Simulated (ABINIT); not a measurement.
# KF (Pm-3m): G0W0 in ABINIT against the plane-wave cutoff

How does the gap of KF (Pm-3m) converge in the plane-wave cutoff?

Program: ABINIT 10.8.3. Level of theory: LDA and many-body steps on it, plane waves. Results are calculated unless marked as measured.

## 1. The structure

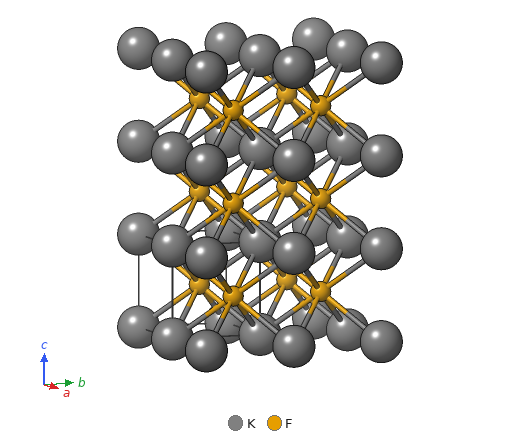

The starting structure, seen slightly off an axis (potassium grey, fluorine orange). 2×2×3 cells are drawn. Some periodic images of atoms are drawn too.

The cell and positions are those that the Materials Project relaxed with its own functionals (PBE, PBE+U or r2SCAN), kept fixed. This is not the form that KF usually takes at ambient conditions.

## 2. Empty states on the mesh, 4×4×4 mesh, 94 bands

This step: ABINIT 10.8.3; DFT, LDA, plane waves, norm-conserving pseudopotentials.

The sums over transitions need many empty states on a uniform mesh; this step solves for them.

Input file run.abi:

```
acell 3*1.0 Angstrom
rprim 
  3.258955000000 0.000000000000 0.000000000000
  0.000000000000 3.258955000000 0.000000000000
  0.000000000000 0.000000000000 3.258955000000
ntypat 2
znucl 19 9
natom 2
typat 1 2
xred 
  0.000000000000 0.000000000000 0.000000000000
  0.500000000000 0.500000000000 0.500000000000
pp_dirpath "pseudos"
pseudos "K.upf, F.upf"
ecut 36
ngkpt 4 4 4
nshiftk 1
shiftk 0 0 0
kptopt 1
chksymbreak 0
irdden 1
istwfk *1
nband 94
prtvol 0
optdriver 6
gwr_task "HDIAGO"
paral_kgb 0
occopt 1
indata_prefix "in"
outdata_prefix "out"
tmpdata_prefix "tmp"
```

On the command line:

```console
> OMP_NUM_THREADS=1 mpirun -n 4 abinit run.abi > log
```

Numbers of over 12 decimals in the logs are rounded to 6 here.

What it wrote:

```text
.Version 10.8.3 of ABINIT. v10.8.2 released Aug 2026.

 Symmetries : space group Pm -3 m (#221); Bravais cP (primitive cubic)
[... echo of the input left out ...]
== DATASET  1 ==================================================================
-   mpi_nproc: 4, omp_nthreads: 1 (-1 if OMP is not activated)

--- !DatasetInfo
iteration_state: {dtset: 1, }
dimensions: {natom: 2, nkpt: 10, mband: 94, nsppol: 1, nspinor: 1, nspden: 1, mpw: 2469, }
cutoff_energies: {ecut:  36.0, pawecutdg:  -1.0, }
[...]
Indirect band gap semiconductor
 Fundamental gap:     5.937 (eV)
   VBM:     0.768 (eV) at k: [ 5.0000E-01,  5.0000E-01,  0.0000E+00]
   CBM:     6.705 (eV) at k: [ 0.0000E+00,  0.0000E+00,  0.0000E+00]
 Direct gap:         5.987 (eV) at k: [ 0.0000E+00,  0.0000E+00,  0.0000E+00]

== END DATASET(S) ==============================================================
================================================================================

 -outvars: echo values of variables after computation  --------
           etotal      0.0000000000E+00
            nband          94
             nkpt          10
          spgroup         221
 [... the other variables as echoed above ...]

 Calculation completed.
```

Elapsed: 27 s, on 4 MPI ranks of Arm Neoverse V2, shared host; peak memory 1.5 GiB; 1.8 min of CPU time.

Numbers from this step:

| Item | Value |
| --- | --- |
| gap | 5.937 eV |
| k of the valence top | 0.5, 0.5, 0 |
| k of the conduction bottom | 0, 0, 0 |
| least direct gap | 5.987 eV |
| k points computed | 10 |
| lowest point of the top converged band, above the valence top | 89.5239 eV |

On this mesh the gap is 5.937 eV.

The density comes from a self-consistent run that is not shown.

## 3. Empty states on the mesh, 4×4×4 mesh, 31 bands

run.abi: that of step 2 with these lines changed.

```diff
@@ -14,3 +14,3 @@
 pseudos "K.upf, F.upf"
-ecut 36
+ecut 22
 ngkpt 4 4 4
@@ -20,10 +20,10 @@
 chksymbreak 0
+iscf -2
 irdden 1
 istwfk *1
-nband 94
+nband 31
+nbdbuf 4
+tolwfr 1e-09
+nstep 60
 prtvol 0
-optdriver 6
-gwr_task "HDIAGO"
-paral_kgb 0
-occopt 1
 indata_prefix "in"
```

What it wrote:

```text
.Version 10.8.3 of ABINIT. v10.8.2 released Aug 2026.

 Symmetries : space group Pm -3 m (#221); Bravais cP (primitive cubic)
[... echo of the input left out ...]
== DATASET  1 ==================================================================
-   mpi_nproc: 4, omp_nthreads: 1 (-1 if OMP is not activated)

--- !DatasetInfo
iteration_state: {dtset: 1, }
dimensions: {natom: 2, nkpt: 10, mband: 31, nsppol: 1, nspinor: 1, nspden: 1, mpw: 1189, }
cutoff_energies: {ecut:  22.0, pawecutdg:  -1.0, }
[...]
0.24476    0.32850    0.32850    0.53729    0.53729    0.53729    0.78165    0.78165
   0.78165    0.80875    0.80875    0.97253    0.97253    0.97253    1.15974    1.16585
   1.16585    1.16585    1.23603    1.23603    1.37866    1.48060    1.48060
 prteigrs : prtvol=0 or 1, do not print more k-points.

== END DATASET(S) ==============================================================
================================================================================

 -outvars: echo values of variables after computation  --------
            nband          31
             nkpt          10
          spgroup         221
 [... the other variables as echoed above ...]

 Calculation completed.
```

Wall time 2.9 s (4 MPI ranks); peak memory 0.07 GiB.

This step gave:

* gap: 5.886 eV
* k of the valence top: 0.5, 0.5, 0
* k of the conduction bottom: 0, 0, 0
* least direct gap: 6.022 eV
* k points computed: 10
* lowest point of the top converged band, above the valence top: 32.86 eV

On this mesh the gap is 5.886 eV.

## 4. Empty states on the mesh, 4×4×4 mesh, 31 bands

run.abi: that of step 3 with these lines changed.

```diff
@@ -14,3 +14,3 @@
 pseudos "K.upf, F.upf"
-ecut 22
+ecut 29
 ngkpt 4 4 4
```

What it wrote:

```text
.Version 10.8.3 of ABINIT. v10.8.2 released Aug 2026.

 Symmetries : space group Pm -3 m (#221); Bravais cP (primitive cubic)
[... echo of the input left out ...]
== DATASET  1 ==================================================================
-   mpi_nproc: 4, omp_nthreads: 1 (-1 if OMP is not activated)

--- !DatasetInfo
iteration_state: {dtset: 1, }
dimensions: {natom: 2, nkpt: 10, mband: 31, nsppol: 1, nspinor: 1, nspden: 1, mpw: 1763, }
cutoff_energies: {ecut:  29.0, pawecutdg:  -1.0, }
[...]
0.24616    0.32656    0.32656    0.53217    0.53217    0.53217    0.77912    0.77912
   0.77912    0.80546    0.80546    0.97194    0.97194    0.97194    1.16122    1.16289
   1.16289    1.16289    1.22793    1.22793    1.37816    1.47618    1.47618
 prteigrs : prtvol=0 or 1, do not print more k-points.

== END DATASET(S) ==============================================================
================================================================================

 -outvars: echo values of variables after computation  --------
            nband          31
             nkpt          10
          spgroup         221
 [... the other variables as echoed above ...]

 Calculation completed.
```

Run time: 3.2 s. Hardware: 4 MPI ranks; peak memory 0.24 GiB; 13 s of CPU time.

Numbers from this step:

- gap: 5.941 eV
- k of the valence top: 0.5, 0.5, 0
- k of the conduction bottom: 0, 0, 0
- least direct gap: 5.989 eV
- k points computed: 10
- lowest point of the top converged band, above the valence top: 32.66 eV

On this mesh the gap is 5.941 eV.

## 5. Empty states on the mesh, 4×4×4 mesh, 31 bands

run.abi: that of step 4 with these lines changed.

```diff
@@ -14,3 +14,3 @@
 pseudos "K.upf, F.upf"
-ecut 29
+ecut 45
 ngkpt 4 4 4
```

What it wrote:

```text
.Version 10.8.3 of ABINIT. v10.8.2 released Aug 2026.

 Symmetries : space group Pm -3 m (#221); Bravais cP (primitive cubic)
[... echo of the input left out ...]
== DATASET  1 ==================================================================
-   mpi_nproc: 4, omp_nthreads: 1 (-1 if OMP is not activated)

--- !DatasetInfo
iteration_state: {dtset: 1, }
dimensions: {natom: 2, nkpt: 10, mband: 31, nsppol: 1, nspinor: 1, nspden: 1, mpw: 3407, }
cutoff_energies: {ecut:  45.0, pawecutdg:  -1.0, }
[...]
0.24641    0.32642    0.32642    0.53177    0.53177    0.53177    0.77857    0.77857
   0.77857    0.80515    0.80515    0.97186    0.97186    0.97186    1.16150    1.16252
   1.16252    1.16252    1.22715    1.22715    1.37807    1.47514    1.47514
 prteigrs : prtvol=0 or 1, do not print more k-points.

== END DATASET(S) ==============================================================
================================================================================

 -outvars: echo values of variables after computation  --------
            nband          31
             nkpt          10
          spgroup         221
 [... the other variables as echoed above ...]

 Calculation completed.
```

Run time: 5 s. Hardware: 4 MPI ranks; peak memory 0.26 GiB.

Numbers from this step:

- gap: 5.936 eV
- k of the valence top: 0.5, 0.5, 0
- k of the conduction bottom: 0, 0, 0
- least direct gap: 5.986 eV
- k points computed: 10
- lowest point of the top converged band, above the valence top: 32.62 eV

On this mesh the gap is 5.936 eV.

## 6. Screening, 4×4×4 mesh, 27 bands, screening to 106.1 eV

The RPA dielectric matrix is built and inverted for each q.

This step: RPA screening on LDA, plane waves, norm-conserving pseudopotentials.

run.abi: that of step 5 with these lines changed.

```diff
@@ -14,3 +14,3 @@
 pseudos "K.upf, F.upf"
-ecut 45
+ecut 22
 ngkpt 4 4 4
@@ -20,10 +20,11 @@
 chksymbreak 0
-iscf -2
-irdden 1
 istwfk *1
-nband 31
-nbdbuf 4
-tolwfr 1e-09
-nstep 60
-prtvol 0
+occopt 1
+irdwfk 1
+optdriver 3
+nband 27
+ecuteps 3.9
+inclvkb 2
+awtr 1
+symchi 1
 indata_prefix "in"
```

What it wrote:

```text
.Version 10.8.3 of ABINIT. v10.8.2 released Aug 2026.

 Symmetries : space group Pm -3 m (#221); Bravais cP (primitive cubic)
[... echo of the input left out ...]
== DATASET  1 ==================================================================
-   mpi_nproc: 4, omp_nthreads: 1 (-1 if OMP is not activated)

--- !DatasetInfo
iteration_state: {dtset: 1, }
dimensions: {natom: 2, nkpt: 10, mband: 27, nsppol: 1, nspinor: 1, nspden: 1, mpw: 1189, }
cutoff_energies: {ecut:  22.0, pawecutdg:  -1.0, }
electrons: {nelect:   1.60000000E+01, charge:   0.00000000E+00, occopt:   1.00000000E+00, tsmear:   1.00000000E-02, }

 SCREENING: Calculation of the susceptibility and dielectric matrices

 Based on a program developped by R.W. Godby, V. Olevano, G. Onida, and L. Reining.
 Incorporated in ABINIT by V. Olevano, G.-M. Rignanese, and M. Torrent.
.Using double precision arithmetic ; gwpc =  8

[... cell and pseudopotentials left out ...]
--------------------------------------------------------------------------------

 ==== K-mesh for the wavefunctions ====
 Number of points in the irreducible wedge :    10
[... list of points left out ...]
 Together with 48 symmetry operations and time-reversal symmetry
 yields    64 points in the full Brillouin Zone.

 ==== Q-mesh for the screening function ====
 Number of points in the irreducible wedge :    10
[... list of points left out ...]
 Together with 48 symmetry operations and time-reversal symmetry
 yields    64 points in the full Brillouin Zone.

 setmesh: FFT mesh size selected  =    18x   18x   18
          total number of points  =         5832

 vcoul_init : cutoff-mode = AUXILIARY_FUNCTION
 q-points for optical limit:   1
     1)      0.000010    0.000020    0.000030

- screening: taking advantage of time-reversal symmetry
- Maximum band index for partially occupied states nbvw = 8
- Remaining bands to be divided among processors   nbcw = 19
- Number of bands treated by each node ~4

 Number of electrons calculated from density =   16.0000; Expected =   16.0000
 average of density, n =  0.068500
 r_s =    1.5161
 omega_plasma =   25.2464 [eV]

 calculating chi0 at frequencies [eV] :
  1    0.000000E+00    0.000000E+00
  2    0.000000E+00    2.524642E+01

--------------------------------------------------------------------------------
  q-point number  1        q = ( 0.000000, 0.000000, 0.000000) [r.l.u.]
--------------------------------------------------------------------------------
[... chi0 elements left out ...]
 For q-point:  0.000010 0.000020 0.000030
  dielectric constant =   2.0940
  dielectric constant without local fields =   2.2883

  Average fulfillment of the sum rule on Im[epsilon] for q-point    1 :     31.44  [%]
[... wings left out ...]
  q-point number  2        q = ( 0.250000, 0.000000, 0.000000) [r.l.u.]
--------------------------------------------------------------------------------
[... chi0 elements left out ...]
  Average fulfillment of the sum rule on Im[epsilon] for q-point    2 :     52.11  [%]

 [... 8 further q-points ...]
```

It took 2.8 s on 4 MPI ranks; peak memory 0.08 GiB; 11 s of CPU time.

Numbers from this step:

- ε∞ with local fields, on this mesh, along the program's q direction: 2.094
- the same without local fields: 2.288
- plasma frequency: 25.25 eV
- plane waves in the screening matrix: 81

Local fields lower ε∞ by 8 %. On a Γ-centred mesh this coarse the value itself is usually too large, while a short band sum pulls it down.

## 7. 22 Ha

This step: G0W0 on LDA, plane waves, norm-conserving pseudopotentials.

run.abi: that of step 6 with these lines changed.

```diff
@@ -23,8 +23,17 @@
 irdwfk 1
-optdriver 3
+optdriver 4
 nband 27
+gwcalctyp 0
+ecutsigx 22
+symsigma 1
+nkptgw 2
+kptgw 
+  0.5000000000 0.5000000000 0.0000000000
+  0.0000000000 0.0000000000 0.0000000000
+bdgw 
+  6 10
+  6 11
 ecuteps 3.9
-inclvkb 2
-awtr 1
-symchi 1
+irdscr 1
+ppmodel 1
 indata_prefix "in"
```

What it wrote:

```text
.Version 10.8.3 of ABINIT. v10.8.2 released Aug 2026.

 Symmetries : space group Pm -3 m (#221); Bravais cP (primitive cubic)
[... echo of the input left out ...]
== DATASET  1 ==================================================================
-   mpi_nproc: 4, omp_nthreads: 1 (-1 if OMP is not activated)

--- !DatasetInfo
iteration_state: {dtset: 1, }
dimensions: {natom: 2, nkpt: 10, mband: 27, nsppol: 1, nspinor: 1, nspden: 1, mpw: 1189, }
cutoff_energies: {ecut:  22.0, pawecutdg:  -1.0, }
electrons: {nelect:   1.60000000E+01, charge:   0.00000000E+00, occopt:   1.00000000E+00, tsmear:   1.00000000E-02, }

 SIGMA: Calculation of the GW corrections

 Based on a program developped by R.W. Godby, V. Olevano, G. Onida, and L. Reining.
 Incorporated in ABINIT by V. Olevano, G.-M. Rignanese, and M. Torrent.
.Using double precision arithmetic ; gwpc =  8

[... cell and pseudopotentials left out ...]
--------------------------------------------------------------------------------

 ==== K-mesh for the wavefunctions ====
 Number of points in the irreducible wedge :    10
[... list of points left out ...]
 Together with 48 symmetry operations and time-reversal symmetry
 yields    64 points in the full Brillouin Zone.

 ==== Q-mesh for screening function ====
 Number of points in the irreducible wedge :    10
[... list of points left out ...]
 Together with 48 symmetry operations and time-reversal symmetry
 yields    64 points in the full Brillouin Zone.

 vcoul_init : cutoff-mode = AUXILIARY_FUNCTION
 q-points for optical limit:   1
     1)      0.000010    0.000020    0.000030
 setmesh: FFT mesh size selected  =    25x   25x   25
          total number of points  =        15625

 Number of electrons calculated from density =   16.0000; Expected =   16.0000
 average of density, n =  0.068500
 r_s =    1.5161
 omega_plasma =   25.2464 [eV]

 === KS Band Gaps ===
  >>>> For spin  1
   Minimum direct gap =   6.0216 [eV], located at k-point      :   0.0000  0.0000  0.0000
   Fundamental gap    =   5.8864 [eV], Top of valence bands at :   0.5000  0.5000  0.0000
                                       Bottom of conduction at :   0.0000  0.0000  0.0000
 SIGMA fundamental parameters:
 PLASMON POLE MODEL  1
 number of plane-waves for SigmaX                 1189
 number of plane-waves for SigmaC and W             81
 number of plane-waves for wavefunctions          1189
 number of bands                                    27
 number of independent spin polarizations            1
 number of spinorial components                      1
 number of k-points in IBZ                          10
 number of q-points in IBZ                          10
 number of symmetry operations                      48
 number of k-points in BZ                           64
 number of q-points in BZ                           64
 number of frequencies for dSigma/dE                 9
 frequency step for dSigma/dE [eV]                0.25
 number of omega for Sigma on real axis              0
 max omega for Sigma on real axis  [eV]           0.00
 zcut for avoiding poles [eV]                     0.10

 EPSILON^-1 parameters (SCR file):
 dimension of the eps^-1 matrix on file             81
 dimension of the eps^-1 matrix used                81
 number of plane-waves for wavefunctions          1189
 number of bands                                    27
 number of q-points in IBZ                          10
 number of frequencies                               2
 number of real frequencies                          1
 number of imag frequencies                          1

 matrix elements of self-energy operator (all in [eV])

 Perturbative Calculation

--- !SelfEnergy_ee
iteration_state: {dtset: 1, }
kpoint     : [   0.500,    0.500,    0.000, ]
spin       : 1
KS_gap     :    8.305
QP_gap     :   13.253
Delta_QP_KS:    4.948
data: !SigmaeeData |
     Band     E0 <VxcDFT>   SigX SigC(E0)      Z dSigC/dE  Sig(E)    E-E0       E
        6   0.159 -20.472 -28.081   4.946   0.810  -0.235 -22.629  -2.157  -1.998
        7   0.159 -20.472 -28.081   4.946   0.810  -0.235 -22.629  -2.157  -1.998
        8   0.774 -21.668 -29.351   5.177   0.808  -0.238 -23.693  -2.026  -1.252
        9   9.079 -11.053  -5.251  -2.523   0.891  -0.123  -8.131   2.922  12.001
       10   9.598 -10.582  -4.582  -2.683   0.890  -0.123  -7.629   2.953  12.551

--- !SelfEnergy_ee
iteration_state: {dtset: 1, }
kpoint     : [   0.000,    0.000,    0.000, ]
spin       : 1
KS_gap     :    6.022
QP_gap     :   10.127
Delta_QP_KS:    4.105
data: !SigmaeeData |
     Band     E0 <VxcDFT>   SigX SigC(E0)      Z dSigC/dE  Sig(E)    E-E0       E
        6   0.639 -21.604 -29.232   5.149   0.808  -0.238 -23.607  -2.003  -1.364
        7   0.639 -21.604 -29.232   5.149   0.808  -0.238 -23.607  -2.003  -1.364
        8   0.639 -21.604 -29.232   5.149   0.808  -0.238 -23.607  -2.003  -1.364
        9   6.660  -9.987  -4.924  -2.705   0.891  -0.122  -7.885   2.102   8.762
       10   8.939 -10.699  -4.714  -2.544   0.892  -0.122  -7.631   3.068  12.007
       11   8.939 -10.699  -4.714  -2.544   0.892  -0.122  -7.631   3.068  12.007

== END DATASET(S) ==============================================================
================================================================================

 -outvars: echo values of variables after computation  --------
           etotal      0.0000000000E+00
            nband          27
             nkpt          10
          spgroup         221
 [... the other variables as echoed above ...]

 Calculation completed.
```

Wall time 2.1 s (4 MPI ranks); peak memory 0.09 GiB.

Numbers from this step:

```
G0W0 gap on the points computed              : 10.01 eV
starting gap on the mesh                     : 5.886 eV
k of the valence top                         : 0.5, 0.5, 0
k of the conduction bottom                   : 0, 0, 0
Z at the valence top                         : 0.808
Z at the conduction bottom                   : 0.891
least direct G0W0 gap on the computed points : 10.13 eV
```

(Continued in part 2 of 2.)

[Paths, hosts, dates, memory and timing lines, banners, echoed tables and standing remarks are left out of the program output.]

[Logs are printed without paths, hosts, clocks, repeated set-up lines and the standing remarks that a program may print on its own settings, such as how far it seeks lower states.]

[Runs of the session that timed out or met a known fault of the program may be left out.]

[Hosts, paths, dates, database ids (printed as entryN), source tags and the programs' standing remarks are cut or masked in the printed files.]

[G0W0 gaps are taken among the corrected bands and points alone; a level outside them can change the order at an edge.]

[Where the unnamed code stands beside ABINIT at settings called matched, ABINIT's density can come from a denser mesh and the files from another edition; pairs whose starting gaps differed by over 0.03 eV were left out, so agreement reads better than it is.]
